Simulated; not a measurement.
# AlGaHS (quartet): correlated methods under varied settings at a displaced geometry (v2)

Aim: run AlGaHS (quartet) at one geometry under a spread of methods and options, and see what each costs and gives.

Program: an electronic-structure code, Gaussian basis. Level of theory: the settings change from run to run. These are calculated values, not measurements.

24 further runs of the same task are left out: 1 for a known fault of the program, 11 that didn't finish, 12 set aside as unsound or not needed. Runs told in other sessions of the task aren't counted.

## 1. What is computed

The geometry is a PBE0/def2-TZVP stationary point (not a proven minimum) with its atoms shifted at random (size 0.100 Å). No spin-orbit coupling is included. The filled d shell of Ga may be among the frozen orbitals whatever the setting's name suggests.

4 atoms, charge 0, spin multiplicity 4.

Atoms are counted from 1 here; the program's logs count them from 0.

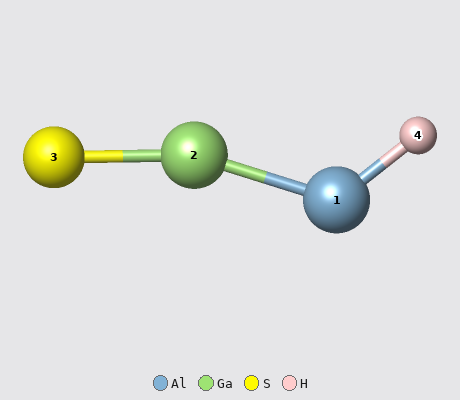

The geometry (aluminium light blue, gallium green, sulfur yellow, hydrogen pink); atoms are numbered from 1 in the order of the file.

## 2. HF (UHF)/cc-pVDZ

in.yaml reads:

```yaml
crystal:
  periodic: [false, false, false]
  atoms:
    - {symbol: Al, position_ang: [0.110424, 0.274183, 2.371175]}
    - {symbol: Ga, position_ang: [-0.054450, -0.153397, 0.034723]}
    - {symbol: S, position_ang: [0.022170, 0.131256, -2.182137]}
    - {symbol: H, position_ang: [0.105279, -0.904122, 3.543156]}
basis:
  gaussian: {orbitals: cc-pVDZ}
magnetization: {spin_polarized: true, initial_magnetization: 3}
hamiltonian: {xc: hf}
accuracy: high
scf: {lower_state_search: light}
output: {forces: true, orbitals: {seedname: orbitals}}
```

Command:

```bash
dft run in.yaml --threads 1 --pin off --events-out ev --progress --plain --max-ram 2393MiB
```

Log:

```text
Functional definition: HF
  name "HF"
  cite "Fock, Z. Phys. 61, 126 (1930) doi:10.1007/BF01340294"
  parent pbe
  exchange = exact_x
  correlation = 0
1398 factors; integrals over basis functions are off by at most 4.4e-9 eV
mean field evaluation 1: about -69746.7395 eV, gradient 9.1e0 eV
mean field evaluation 2: about -69746.7483 eV, gradient 9.1e0 eV
mean field evaluation 4: about -69748.3383 eV, gradient 2.1e0 eV
mean field evaluation 8: about -69748.5326 eV, gradient 2.4e-1 eV
mean field evaluation 16: about -69748.5396 eV, gradient 3.7e-2 eV
mean field evaluation 32: about -69748.6186 eV, gradient 4.5e-7 eV
mean field evaluation 64: about -69748.5850 eV, gradient 9.4e-2 eV
mean field evaluation 96: about -69748.1032 eV, gradient 2.0e0 eV
mean field evaluation 128: about -69746.4285 eV, gradient 9.2e0 eV
mean field evaluation 160: about -69746.7303 eV, gradient 9.2e0 eV
mean field evaluation 192: about -69746.1830 eV, gradient 5.1e0 eV
mean field -69748.61858931 eV, -2563.2144558455 hartree, gradient 3.0e-8 eV, S^2 3.789258; 4 other end points of the search recorded, 0 dependent functions left out
the calculation of the forces begins
reference -69748.61858931 eV, -2563.2144558455 hartree; 32, 29 occupied and 36, 39 virtual orbitals, 1398 factors
Total energy: -69748.61858931 eV, -2563.2144558455 hartree
Atom 0 at     0.110424     0.274183     2.371175 Å, force     0.008719    -0.600816     1.020848 eV/Å
Atom 1 at    -0.054450    -0.153397     0.034723 Å, force    -0.004408     0.010538    -0.220253 eV/Å
Atom 2 at     0.022170     0.131256    -2.182137 Å, force    -0.008826    -0.031303    -0.184596 eV/Å
Atom 3 at     0.105279    -0.904122     3.543156 Å, force     0.004514     0.621581    -0.615999 eV/Å
Dipole moment:    -0.008216     0.023432     0.006779 e Å
```

Run time: 13 s. Hardware: 1 thread of Arm Neoverse V2, shared host.

From the report: ⟨S²⟩ of the determinant 3.789 (pure quartet: 3.75).

## 3. MP2 on UHF/cc-pVDZ

Edit in.yaml of step 2 so:

```diff
@@ -8,7 +8,7 @@
 basis:
-  gaussian: {orbitals: cc-pVDZ}
+  gaussian: {orbitals: cc-pVDZ, point_charges: [{charge: 1.00, position_ang: [3.546, -0.347, 0.504]}]}
 magnetization: {spin_polarized: true, initial_magnetization: 3}
-hamiltonian: {xc: hf}
+correlation: {method: mp2, electrons: outside_noble_gas}
 accuracy: high
-scf: {lower_state_search: light}
-output: {forces: true, orbitals: {seedname: orbitals}}
+scf: {lower_state_search: full}
+output: {forces: true}
```

Launched as before.

Log:

```text
Functional definition: HF
  name "HF"
  cite "Fock, Z. Phys. 61, 126 (1930) doi:10.1007/BF01340294"
  parent pbe
  exchange = exact_x
  correlation = 0
1398 factors; integrals over basis functions are off by at most 4.4e-9 eV
mean field evaluation 1: about -69747.4279 eV, gradient 8.3e0 eV
mean field evaluation 2: about -69747.4373 eV, gradient 8.3e0 eV
mean field evaluation 4: about -69748.8125 eV, gradient 1.8e0 eV
mean field evaluation 8: about -69748.9291 eV, gradient 2.9e-1 eV
mean field evaluation 16: about -69748.9405 eV, gradient 3.3e-4 eV
mean field evaluation 32: about -69748.9404 eV, gradient 2.9e-2 eV
mean field evaluation 64: about -69748.9405 eV, gradient 1.1e-2 eV
mean field evaluation 96: about -69745.8688 eV, gradient 5.1e-1 eV
mean field evaluation 128: about -69748.9187 eV, gradient 5.6e-2 eV
mean field evaluation 160: about -69742.9008 eV, gradient 1.7e0 eV
mean field evaluation 192: about -69748.9200 eV, gradient 1.1e-2 eV
mean field evaluation 224: about -69748.9405 eV, gradient 3.9e-3 eV
mean field -69748.94046455 eV, -2563.2262845424 hartree, gradient 4.3e-8 eV, S^2 3.793036; 10 other end points of the search recorded, 0 dependent functions left out
24 core orbitals not correlated: weight in the atoms' cores, before any rotation towards them, 0.995 or more for the frozen orbitals, at most 0.005 for the correlated occupied ones
reference -69748.94046455 eV, -2563.2262845424 hartree; 8, 5 occupied and 36, 39 virtual orbitals, 1398 factors
second order -5.21913535 eV of doubles, -0.00000000 eV of singles
the calculation of the forces begins
Total energy: -69754.15959990 eV, -2563.4180842289 hartree
Atom 0 at     0.110424     0.274183     2.371175 Å, force     0.205293    -0.617989     1.118168 eV/Å
Atom 1 at    -0.054450    -0.153397     0.034723 Å, force     0.131158    -0.166438    -0.386547 eV/Å
Atom 2 at     0.022170     0.131256    -2.182137 Å, force     0.063035     0.044085    -0.123527 eV/Å
Atom 3 at     0.105279    -0.904122     3.543156 Å, force     0.028722     0.697526    -0.655171 eV/Å
Dipole moment:    -0.576055     0.116779    -0.000933 e Å
```

It took 26 s on 1 thread of Arm Neoverse V2, shared host; peak memory 0.25 GiB.

From the report: ⟨S²⟩ of the determinant 3.793 (pure quartet: 3.75).

## 4. CCSD on UHF/cc-pVDZ

in.yaml reads:

```yaml
crystal:
  periodic: [false, false, false]
  atoms:
    - {symbol: Al, position_ang: [0.110424, 0.274183, 2.371175]}
    - {symbol: Ga, position_ang: [-0.054450, -0.153397, 0.034723]}
    - {symbol: S, position_ang: [0.022170, 0.131256, -2.182137]}
    - {symbol: H, position_ang: [0.105279, -0.904122, 3.543156]}
basis:
  gaussian: {orbitals: cc-pVDZ}
magnetization: {spin_polarized: true, initial_magnetization: 3}
correlation: {method: ccsd, electrons: outside_noble_gas}
output: {forces: true}
```

Launched as before.

Log:

```text
Functional definition: HF
  name "HF"
  cite "Fock, Z. Phys. 61, 126 (1930) doi:10.1007/BF01340294"
  parent pbe
  exchange = exact_x
  correlation = 0
740 factors; integrals over basis functions are off by at most 1.1e-3 eV
mean field evaluation 1: about -69746.7421 eV, gradient 9.1e0 eV
mean field evaluation 2: about -69746.7489 eV, gradient 9.1e0 eV
mean field evaluation 4: about -69748.3384 eV, gradient 2.1e0 eV
mean field evaluation 8: about -69748.5324 eV, gradient 2.4e-1 eV
mean field evaluation 16: about -69748.5395 eV, gradient 3.7e-2 eV
mean field evaluation 32: about -69748.0253 eV, gradient 4.3e0 eV
mean field evaluation 64: about -69748.6171 eV, gradient 3.4e-2 eV
mean field evaluation 96: about -69745.3636 eV, gradient 4.8e0 eV
mean field evaluation 128: about -69748.5361 eV, gradient 8.7e-4 eV
mean field evaluation 160: about -69744.7210 eV, gradient 8.0e0 eV
mean field evaluation 192: about -69747.4727 eV, gradient 4.2e-3 eV
mean field evaluation 224: about -69745.7767 eV, gradient 4.6e-1 eV
mean field evaluation 256: about -69745.6496 eV, gradient 1.1e0 eV
mean field evaluation 288: about -69745.2911 eV, gradient 1.6e0 eV
mean field evaluation 320: about -69745.2222 eV, gradient 9.8e-1 eV
mean field -69748.61843745 eV, -2563.2144502648 hartree, gradient 6.4e-6 eV, S^2 3.789257; 15 other end points of the search recorded, 0 dependent functions left out
determinant -69748.61843745 eV, -2563.2144502648 hartree, with singles and doubles -69754.91563102 eV, -2563.4458678601 hartree
determinant -69748.53609100 eV, -2563.2114240884 hartree, with singles and doubles -69754.84652552 eV, -2563.4433282796 hartree
determinant -69747.47270849 eV, -2563.1723455019 hartree, with singles and doubles -69753.58022488 eV, -2563.3967925896 hartree
determinant -69747.22457577 eV, -2563.1632267928 hartree, with singles and doubles -69753.33407406 eV, -2563.3877467137 hartree
determinant -69746.01805372 eV, -2563.1188879253 hartree, with singles and doubles -69752.46295454 eV, -2563.3557336618 hartree
determinant -69745.48520332 eV, -2563.0993060343 hartree, with singles and doubles -69752.06145184 eV, -2563.3409787098 hartree
determinant -69745.37402981 eV, -2563.0952204831 hartree, with singles and doubles -69751.98446034 eV, -2563.3381493242 hartree
determinant -69748.61843745 eV, -2563.2144502648 hartree, with singles and doubles -69754.91655828 eV, -2563.4459019362 hartree
determinant -69748.53609100 eV, -2563.2114240884 hartree, with singles and doubles -69754.84744392 eV, -2563.4433620304 hartree
24 core orbitals not correlated: weight in the atoms' cores, before any rotation towards them, 0.995 or more for the frozen orbitals, at most 0.006 for the correlated occupied ones
reference -69748.61843745 eV, -2563.2144502648 hartree; 8, 5 occupied and 36, 39 virtual orbitals, 740 factors
second order -5.18894334 eV of doubles, -0.00000000 eV of singles
cycle   1  -6.29812445 eV  change   -3.6e-6 eV  update   4.8e-6
cycle   2  -6.29812785 eV  change   -3.4e-6 eV  update   3.8e-6
cycle   3  -6.29812959 eV  change   -1.7e-6 eV  update   2.6e-6
cycle   4  -6.29812771 eV  change    1.9e-6 eV  update   1.5e-6
cycle   5  -6.29812719 eV  change    5.2e-7 eV  update   1.0e-6
cycle   6  -6.29812750 eV  change   -3.1e-7 eV  update   8.1e-7
cycle   7  -6.29812758 eV  change   -7.8e-8 eV  update   5.7e-7
cycle   8  -6.29812752 eV  change    6.2e-8 eV  update   5.2e-7
cycle   1  -6.29812760 eV  update   4.9e-7
cycle   2  -6.29812764 eV  change   -3.4e-8 eV  update   4.7e-7
cycle   3  -6.29812770 eV  change   -6.4e-8 eV  update   4.7e-7
cycle   4  -6.29812778 eV  change   -7.9e-8 eV  update   4.4e-7
cycle   5  -6.29812782 eV  change   -3.7e-8 eV  update   3.9e-7
cycle   6  -6.29812779 eV  change    3.1e-8 eV  update   3.1e-7
cycle   7  -6.29812772 eV  change    6.3e-8 eV  update   2.1e-7
cycle   8  -6.29812772 eV  change  -5.1e-10 eV  update   1.1e-7
cycle   9  -6.29812774 eV  change   -1.7e-8 eV  update   5.4e-8
cycle  10  -6.29812776 eV  change   -1.8e-8 eV  update   2.7e-8
the calculation of the forces begins
Total energy: -69754.91656521 eV, -2563.4459021909 hartree
Atom 0 at     0.110424     0.274183     2.371175 Å, force     0.019678    -0.492550     1.003463 eV/Å
Atom 1 at    -0.054450    -0.153397     0.034723 Å, force    -0.004584    -0.083494    -0.123144 eV/Å
Atom 2 at     0.022170     0.131256    -2.182137 Å, force    -0.010962     0.028959    -0.372374 eV/Å
Atom 3 at     0.105279    -0.904122     3.543156 Å, force    -0.004132     0.547084    -0.507946 eV/Å
Dipole moment:    -0.013625     0.037644    -0.069398 e Å
```

Wall time 54 s (1 thread of Arm Neoverse V2, shared host).

From the report: ⟨S²⟩ of the determinant 3.789 (pure quartet: 3.75); correlation -6.2981 eV; T1 0.024; largest double amplitude 0.07.

[end of part 1 of 2]
